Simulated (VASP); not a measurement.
# Density of states of YCo₂Ge₂

YCo₂Ge₂ in the tetragonal space group I4/mmm, with a = 3.904 Å and c = 9.984 Å. Calculated in VASP with the PBEsol functional (9 × 9 × 9 k-points). The cell was relaxed with PBEsol. Zero is the Fermi level.

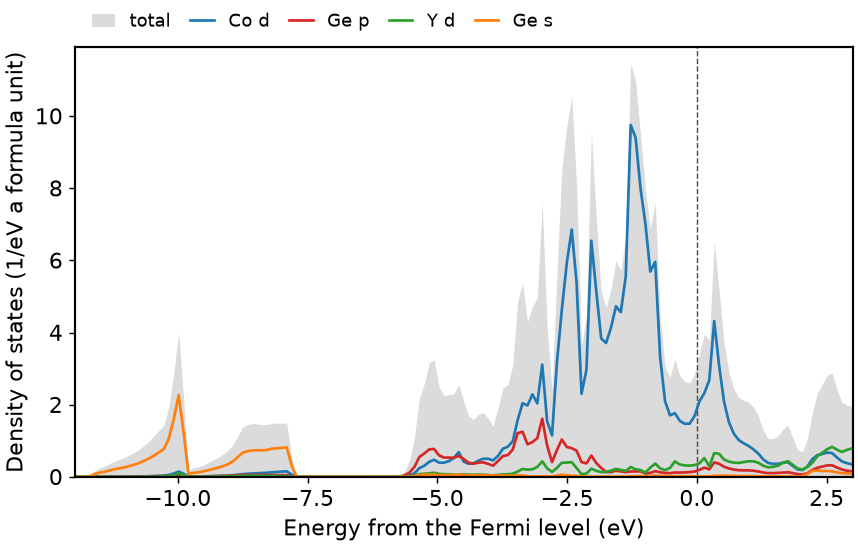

The density of states at the Fermi level is 3.0 per eV and formula unit; within 0.3 eV of it the states are mostly Co d (about 60 %). Free of electron–phonon enhancement, the electronic heat capacity that goes with it has γ = 7.1 mJ/(mol K²). From about −5.6 eV up to zero the filled states follow one another without a break and hold 25 electrons a formula unit; taken together they are mostly Co d (about 60 %). The next group, from −11.6 to −7.8 eV, holds 4 electrons: mainly Ge s (about 50 %). The run's other 28 electrons a formula unit lie deeper. The run allowed for magnetic moments and ended with none. The curves by orbital and the shares of the total count only what lies inside spheres round the atoms; the rest lies between them. The run leaves out spin–orbit coupling, which splits some of these states by up to a few tenths of an eV.

The run (VASP, SCF and DOS, PBEsol, spin-polarised, YCo2Ge2, 5 atoms, k-mesh 9×9×9, cutoff 410 eV) took 49 s on 8 MPI ranks of AMD EPYC 9R45 (Zen 5), shared host.
